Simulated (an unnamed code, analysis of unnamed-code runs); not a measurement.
## Formation energy and levels of the interstitial Cu_i (tetrahedral) in Si (Fd-3m)

Charge states of Cu_i (tetrahedral) in Si (Fd-3m), set against the band edges. Model: a cell of 64 host atoms with 1 Cu put in.

Method: place-levels on r2SCAN runs: charge-transition levels and formation energies with image-charge correction and potential alignment at the atomic sites, in the unnamed code.

The experiments to compare with:

For Si, diamond cubic (unstructured n-type silicon wafer, reference for black silicon, 300 K), “Enhanced near-infrared absorber: two-step fabricated structured black silicon and its device application” (2018, pmc:6179974) gives, by absorptance spectroscopy with Tauc analysis: band gap (indirect optical gap from Tauc plot of Kubelka-Munk function) 1.12 eV [Extrapolated Tauc tangent of Kubelka-Munk function at room temperature; phonon-assisted …].

## 1. The starting structure

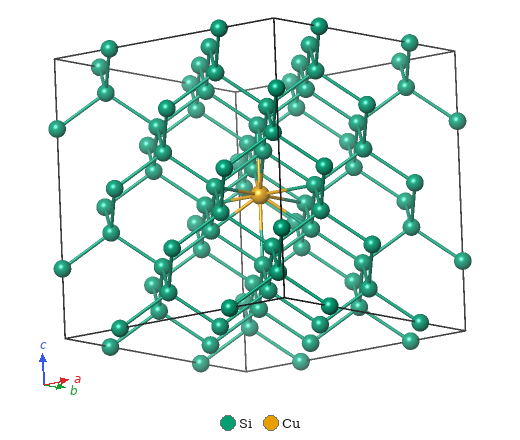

Start, viewed from a free direction; silicon teal, copper orange. Some periodic images of atoms are drawn too.

The cell holds 65 atoms: 64 Si and 1 Cu. Cell: a = 10.888 Å, b = 10.888 Å, c = 10.888 Å, α = 90.0°, β = 90.0°, γ = 90.0°. It derives from Si (space group Fd-3m). Nearest the centre at fractional (0.500, 0.500, 0.750): Cu65 at 0.00 Å, Si31 at 2.36 Å, Si46 at 2.36 Å, Si61 at 2.36 Å, Si16 at 2.36 Å, Si49 at 2.72 Å, Si27 at 2.72 Å, Si42 at 2.72 Å.

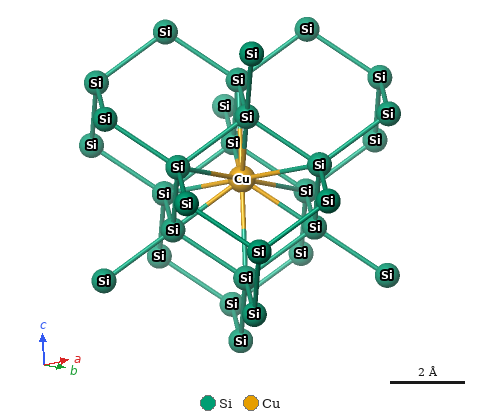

The atoms within 5 Å of the centre.

Screening for the image-charge correction: ε∞ = 13.23, ε0 = 13.23, computed on the host (DFPT, PBEsol, on the LDA cell), and a cell off the functional's own equilibrium shifts the ionic part.

The cell's shortest repeat is 10.9 Å.

## 2. Charge states

Levels follow from differences of total energies between charge states, each relaxed by itself.

Random displacements of about 0.05 Å break the site symmetry at the start, so that the relaxation can reach a distorted minimum if there is one. Forces are taken at the zone centre alone. The cell holds 1 electron fewer than the neutral one, with a uniform background that keeps it neutral on the whole.

The sampling was tested on the host first: at the k-points planned (1x1x1 Gamma-centred) its energy lies 0.102 eV an atom from the dense-mesh value, so the final energies take a denser sampling.

One of the inputs; charge, spin and start change from state to state.

Input file qp1.relax_smeared/input.yaml:

```yaml
crystal:
  lattice:
    - [10.88849286, 0.0, 0.0]
    - [0.0, 10.88849286, 0.0]
    - [0.0, 0.0, 10.88849286]
  atoms:
    - { symbol: Si, position: [0.0, 0.0, 0.0] }
    - { symbol: Si, position: [0.0, 0.25, 0.25] }
[... 5 atom lines left out ...]
    - { symbol: Si, position: [0.375, 0.375, 0.125] }
[... 5 atom lines left out ...]
    - { symbol: Si, position: [0.125, 0.375, 0.875] }
    - { symbol: Si, position: [0.375, 0.125, 0.875] }
    - { symbol: Si, position: [0.375, 0.375, 0.625] }
[... 10 atom lines left out ...]
    - { symbol: Si, position: [0.25, 0.5, 0.75] }
[... 1 atom line left out ...]
    - { symbol: Si, position: [0.125, 0.625, 0.625] }
[... 1 atom line left out ...]
    - { symbol: Si, position: [0.375, 0.625, 0.875] }
[... 10 atom lines left out ...]
    - { symbol: Si, position: [0.5, 0.25, 0.75] }
[... 2 atom lines left out ...]
    - { symbol: Si, position: [0.625, 0.125, 0.625] }
    - { symbol: Si, position: [0.625, 0.375, 0.875] }
[... 1 atom line left out ...]
    - { symbol: Si, position: [0.875, 0.375, 0.625] }
    - { symbol: Si, position: [0.5, 0.5, 0.0] }
[... 3 atom lines left out ...]
    - { symbol: Si, position: [0.625, 0.625, 0.125] }
[... 3 atom lines left out ...]
    - { symbol: Si, position: [0.5, 0.5, 0.5] }
    - { symbol: Si, position: [0.5, 0.75, 0.75] }
    - { symbol: Si, position: [0.75, 0.5, 0.75] }
[... 1 atom line left out ...]
    - { symbol: Si, position: [0.625, 0.625, 0.625] }
    - { symbol: Si, position: [0.625, 0.875, 0.875] }
    - { symbol: Si, position: [0.875, 0.625, 0.875] }
[... 1 atom line left out ...]
    - { symbol: Cu, position: [0.5, 0.5, 0.750332] }
  host:
    repeats: [2, 2, 2]
    atoms:
      - { symbol: Si, position: [0.0, 0.0, 0.0] }
      - { symbol: Si, position: [0.0, 0.5, 0.5] }
      # ... 6 more atoms of the perfect host
total_charge: 1
basis:
  ecutwfc: 500
  xc_grid: 2
hamiltonian:
  xc: r2scan
kpoints:
  mp_grid: { grid: [1, 1, 1] }
scf:
  occupations: { method: fermi_dirac, width: 0.01 }
  max_iter: 80
output:
  forces: true
  charged_corrections:
    epsilon: 13.23
    static_epsilon: 13.23
    defect_position: [0.5, 0.5, 0.750332]
relax:
  f_tol: 0.01
  max_steps: 80
  random_displacement: { amplitude: 0.05, seed: 1016 }
checkpoint:
  write: "../qp1.relax_smeared.run"
  compress: false
  write_wavefunctions: true
  write_every: 100000
```

The run is started by

```sh
> dft run input.yaml --threads 4 --pin off --max-ram 8478MiB --backend cpu --events-out ev --progress --plain --runs-dir out
```

Defect states can disperse in a cell of this size, so the energy is taken again at a 2×2×2 shifted mesh, on the relaxed structure.

The run of this state that the levels use, under r2SCAN:

Input file qp1.point/input.yaml:

```yaml
crystal:
  checkpoint: "../qp1.relax_smeared.run"
  host: checkpoint
total_charge: 1
basis:
  ecutwfc: 500
  xc_grid: 2
hamiltonian:
  xc: r2scan
kpoints:
  mp_grid: { grid: [2, 2, 2], shift: [0.5, 0.5, 0.5] }
scf:
  occupations: { method: fermi_dirac, width: 0.01 }
  max_iter: 80
output:
  forces: true
  eigenvalues: true
  charged_corrections:
    epsilon: 13.23
    static_epsilon: 13.23
    defect_position: [0.5, 0.5, 0.750332]
  eigenstates: { localisation: true }
  populations: true
  band_densities: [{ bands: [v1, v1] }, { bands: [c1, c1] }]
  write_density: true
  write_potential: true
  volumetric_format: npy
checkpoint:
  read: "../qp1.relax_smeared.run"
  write: "../qp1.point.run"
  compress: false
  write_wavefunctions: false
  write_every: 100000
```

Relaxations under r2SCAN at the zone centre alone; times on 4 threads of Arm Neoverse V2, shared host:

| charge | moment (μB) | occupations | outcome | steps | largest displacement against the far atoms (Å) | time |
| --- | --- | --- | --- | --- | --- | --- |
| 0 | 1 | fermi-dirac | converged | 5 | 0.05 | 2.8 min |
| +1 | 0 | fermi-dirac | converged | 4 | 0.07 | 67 s |
| +1 | 2 | fermi-dirac | converged | 10 | 0.08 | 5.2 min |

Single points under r2SCAN at a 2×2×2 shifted mesh; times on 4 threads of Arm Neoverse V2, shared host:

| charge | moment (μB) | occupations | outcome | time |
| --- | --- | --- | --- | --- |
| 0 | 1 | fermi-dirac | converged | 5.7 min |
| +1 | 0 | fermi-dirac | converged | 2.4 min |
| +1 | 2 | fermi-dirac | converged | 6.3 min |

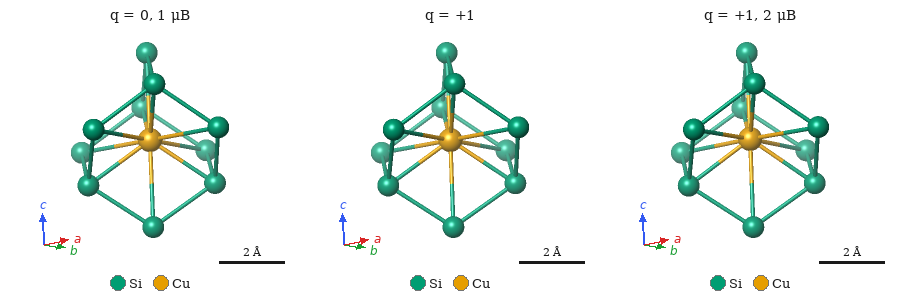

The structures near the centre after relaxation with r2SCAN, by charge.

Distances (Å) from Cu65 to the nearest atoms after relaxation with r2SCAN:

| charge | moment (μB) | 1. | 2. | 3. | 4. | 5. | 6. |
| --- | --- | --- | --- | --- | --- | --- | --- |
| 0 | 1 | Si 2.41 | Si 2.41 | Si 2.41 | Si 2.41 | Si 2.74 | Si 2.74 |
| +1 | 0 | Si 2.42 | Si 2.42 | Si 2.42 | Si 2.42 | Si 2.73 | Si 2.74 |
| +1 | 2 | Si 2.37 | Si 2.42 | Si 2.42 | Si 2.43 | Si 2.70 | Si 2.70 |

## 3. Placing the levels, r2SCAN

A charged cell interacts with its images and the background, and its potential has another zero than the host's. place-levels removes the first by a point-charge model, screened by the static dielectric constant since the ions have relaxed around the charge, and the second by comparing potentials at atoms far from the defect.

The host is a run of the defect-free crystal in the same cutoffs, grids and k-points, so that basis and sampling errors cancel in part in the differences. The host is run in a cell of 8 atoms on a matching mesh. Its band edges are searched through the zone by a band path, so the gap is smaller than, or equal to, that on the mesh. Chemical potentials are energies per atom of Cu (fcc), run with the same functional and cutoff.

Input file levels.point.yaml:

```yaml
host:
  run: host.point.run
states: [q0_M1.point.run, qp1.point.run, qp1_M2.point.run]
geometry_from:
  q0_M1.point.run: q0_M1.relax_smeared.run
  qp1.point.run: qp1.relax_smeared.run
  qp1_M2.point.run: qp1_M2.relax_smeared.run
chemical_potentials:
  Cu:
    energy: -6631.237809
    dataset: "<sha256 of the dataset>"
epsilon: 13.23
static_epsilon: 13.23
vertical:
  - { from: qp1.point.run, to: qp1.point_neutral.run }
  - { from: qp1_M2.point.run, to: qp1_M2.point_neutral.run }
```

The run is started by

```sh
> dft place-levels levels.point.yaml -- --threads 4 --pin off --max-ram 8478MiB
```

Numbers of over 12 decimals in the logs are rounded to 6 here.

The log of the run:

```text
[... repeated set-up lines and file paths are left out, and long positions are rounded to six places ...]
(+1/0) 0.653 eV above the valence edge, 0.117 eV under the conduction edge
formation energy of charge +1: +1.135 eV with the Fermi level at the valence edge
formation energy of charge 0: +1.788 eV with the Fermi level at the valence edge
vertical +1 to 0: no energy, since no alignment is typed
  the change from vertical[0].from (qp1.point.run) to vertical[0].to (qp1.point_neutral.run): by its potential at epsilon 13.23 it stands at 0.500 0.499 0.750, with an rms radius of about 5.2 Å (3.0 3.0 3.0 Å across the planes of the cell's vectors); [...]
vertical +1 to 0: no energy, since no alignment is typed
  the change from vertical[1].from (qp1_M2.point.run) to vertical[1].to (qp1_M2.point_neutral.run): by its potential at epsilon 13.23 it is spread over the cell along a vector, with an rms radius of about 9.1 Å (5.3 5.3 5.3 Å across the planes of the cell's [...]
  edges by r2scan, gap 0.770 eV; the host is sampled to repeats of 30.80 Å
  the defect's cells are sampled to repeats of 30.80 Å, like sampling
  charge +1: -47536.3777 eV with its correction of +0.320 eV, at epsilon 13.23, aligned at sites: +0.1783 eV, mean over 34 atomic sites at or beyond 5.44 Å from the defect at [0.5000, 0.5000, 0.7503], with +0.000000 for the charge's moments and without [...]
  charge 0: +0.000 eV for its dipole among its images, +0.000 omitted
  charge +1: states[2] (qp1_M2.point.run) stands 1.026 eV higher, with a moment of 2.00 μB against 0.00
  states[2] (qp1_M2.point.run): levels filled in part (TS 0.006 eV): its energy is of no whole electron's
  of states[1] (qp1.point.run): it parts from the run at its places by a charge that spreads by about 3 Å along one vector (1.9 Å or more is wide), by its potential at epsilon 13.23, taken for that of held ions (one typed too small widens it), where the cell [...]
  of states[0] (q0_M1.point.run): stability_check_not_made
  of states[2] (qp1_M2.point.run): it parts from the run at its places by a charge that spreads by about 5.3 Å along one vector (1.9 Å or more is wide), by its potential at epsilon 13.23, taken for that of held ions (one typed too small widens it), where the [...]
  of vertical[0].from (qp1.point.run): it parts from the run at its places by a charge that spreads by about 3 Å along one vector (1.9 Å or more is wide), by its potential at epsilon 13.23, taken for that of held ions (one typed too small widens it), where [...]
  of vertical[0].to (qp1.point_neutral.run): stability_check_not_made
  vertical[1].from (qp1_M2.point.run): levels filled in part (TS 0.006 eV): its energy is of no whole electron's
  of vertical[1].from (qp1_M2.point.run): its moments are held at its close (magnetization.spin_locking), by a field of 0.531 eV a Bohr magneton, and its energy and levels are of the state that this holds: a run that lets them go can end lower; [...]
  of vertical[1].to (qp1_M2.point_neutral.run): stability_check_not_made
```

Run time: 0.37 s. Hardware: 4 threads of Arm Neoverse V2, shared host.

Levels between the charges placed, in eV above the valence top:

|  | gap (eV) | (+1/0) |
| --- | --- | --- |
| r2SCAN | 0.77 | 0.65 |

Corrections by state:

| charge | moment (μB) | image terms and alignment (eV) | band filling (eV) | ε used | over the lowest of its charge, as the program ranks them, band filling apart (eV) |
| --- | --- | --- | --- | --- | --- |
| +1 | 0.0 | 0.320 | - | 13.23 | 0.000 |
| 0 | 1.0 | 0.000 | - | - | 0.000 |
| +1 | 2.0 | 0.276 | - | 13.23 | 1.026 |

The charged structures listed were also run neutral, and place-levels reads from each pair, by the potential or the spins, how wide the charge is by which they differ; that can be the carrier of either run.

| charge | rms radius (Å) | spread where it is widest against the cell (Å) | wide from (Å) | reading |
| --- | --- | --- | --- | --- |
| +1 | 5.2 | 3.00 | 1.89 | wide |

The neutral runs of these pairs need not share the spin of the lowest neutral state, and very wide values only mean spread over the cell.

From the program's caveats on the states, each cut to its opening words:

- charge +1: it parts from the run at its places by a charge that spreads by about 3 Å along one vector (1.9 Å or more is wide), by its potential at epsilon 13.23, taken [...]
- charge 0 (1 μB), +1 (2 μB): flagged: stability check not made
- charge +1 (2 μB): it parts from the run at its places by a charge that spreads by about 5.3 Å along one vector (1.9 Å or more is wide), by its potential at epsilon 13.23, taken [...]
- charge +1 (2 μB): its moments are held at its close (magnetization.spin_locking), by a field of 0.531 eV a Bohr magneton, and its energy and levels are of the state that this [...]

Chemical potentials of the elements' reference phases, run alike. Formation energy by charge state (elemental references; gap 0.77 eV):

| charge | at valence top (eV) | at conduction bottom (eV) | correction included (eV) |
| --- | --- | --- | --- |
| +1 | 1.13 | 1.90 | 0.32 |
| 0 | 1.79 | 1.79 | 0.00 |

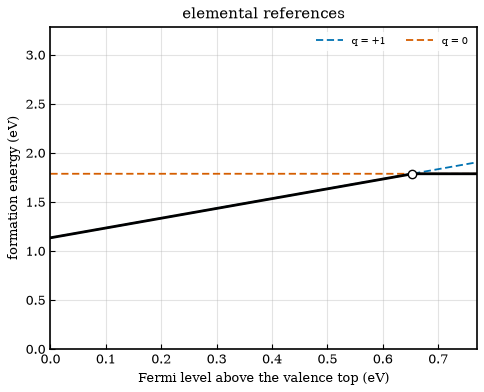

Formation energy against Fermi level; the thick line follows the lowest charge state and circles mark the transition levels.

## 4. Another choice

A choice is tested by changing it alone.

levels.try0.yaml is levels.point.yaml with these lines changed:

```diff
-epsilon: 13.23
-static_epsilon: 13.23
+epsilon: 500.0
+static_epsilon: 500.0
```

The run is started by

```sh
> dft place-levels levels.try0.yaml -- --threads 4 --pin off --max-ram 8478MiB
```

The log of the run:

```text
(+1/0) 0.743 eV above the valence edge, 0.028 eV under the conduction edge
formation energy of charge +1: +1.045 eV with the Fermi level at the valence edge
formation energy of charge 0: +1.788 eV with the Fermi level at the valence edge
vertical +1 to 0: no energy, since no alignment is typed
vertical +1 to 0: no energy, since no alignment is typed
  edges by r2scan, gap 0.770 eV; the host is sampled to repeats of 30.80 Å
[... the lines on each state left out ...]
```

Wall time 0.41 s (4 threads of Arm Neoverse V2, shared host).

The change: a very large dielectric constant, which removes the point-charge term and changes the alignment.

Levels in eV above the valence top; the changed ones are not the defect's:

|  | gap (eV) | (+1/0) |
| --- | --- | --- |
| changed | 0.77 | 0.74 |
| as set up | 0.77 | 0.65 |

The largest shift is 0.09 eV.

## 5. Another choice

In this try the input is made faulty on purpose, to show what that does.

Another version of the file is tried.

levels.try1.yaml is levels.point.yaml with these lines changed:

```diff
-states: [q0_M1.point.run, qp1.point.run, qp1_M2.point.run]
+states: [q0_M1.relax_smeared.run, qp1.point.run, qp1_M2.point.run]
-  q0_M1.point.run: q0_M1.relax_smeared.run
```

The run is started by

```sh
> dft place-levels levels.try1.yaml -- --threads 4 --pin off --max-ram 8478MiB
```

The log of the run:

```text
Error: states: the states of charge +0 and +1 were not made alike: the mesh or its shifts (kpoints.further_shifts)
```

The job ended after 0.34 s (4 threads of Arm Neoverse V2, shared host).

The change: a state from another k-mesh.

No levels were formed: the file was rejected.

## 6. Summary of results

```
gap of the host                                                             : 0.77 eV (r2SCAN)
level (plus 1/0)                                                            : 0.65 eV above the valence top
lowest of the charges placed, just above the valence top (0.02 eV)          : +1
lowest of the charges placed, just below the conduction bottom (0.02 eV)    : 0
lowest formation energy at mid-gap of the charges run, elemental references : 1.52 eV
```

What this shows: Of the charges placed (0 and +1), the lowest changes at 0.65 eV (+1/0) above the valence top, in a gap of 0.77 eV. (+1/0) lies nearer to a band edge than the share of the finite-size correction in it (0.32 eV), and that correction holds for a localised charge alone. (+1/0) lies 0.12 eV from a band edge, less than the doubt on such levels. Charges above +1 and below 0 were not placed, so these runs say nothing of levels that involve them. States placed: +1 at 0 μB and 2 μB; 0 at 1 μB. Other spin states or structures, where not listed, weren't placed. Cu is taken at its element; compounds, which aren't counted here, bound the chemical potentials and would shift these formation energies. Limits: r2SCAN makes the gap too small and tends to spread out bound carriers; force components of up to 0.11 eV/Å remain in a run at the final settings.

Computed beside measured:

```
                             quantity  measured           r2SCAN
band gap (least gap of the host) (eV)      1.12  0.77 (-0.35 eV)
```

Measured values from pmc:6179974 (2018).

How well it matches: The band gap is off by -0.35 eV: fair agreement. Local and semilocal functionals usually give gaps below the measured ones. An optical gap can lie under the band gap by the exciton's binding. Zero-point and thermal motion shift the measured gap.

[Logs are printed without paths, hosts, clocks, repeated set-up lines and the standing remarks that a program may print on its own settings, such as how far it seeks lower states.]

[Hosts, paths, dates, database ids (printed as entryN), source tags and the programs' standing remarks are cut or masked in the printed files.]

[Where a table of states has a column of steps, it counts the stored structures, which are thinned; the runs took as many ionic steps or more.]

[A defect's name tells the site on which it was built; relaxed atoms can leave that site.]

[For some hosts the program warned that the k-mesh of the response run may be too coarse for force constants and the static dielectric constant; such warnings are not shown here.]
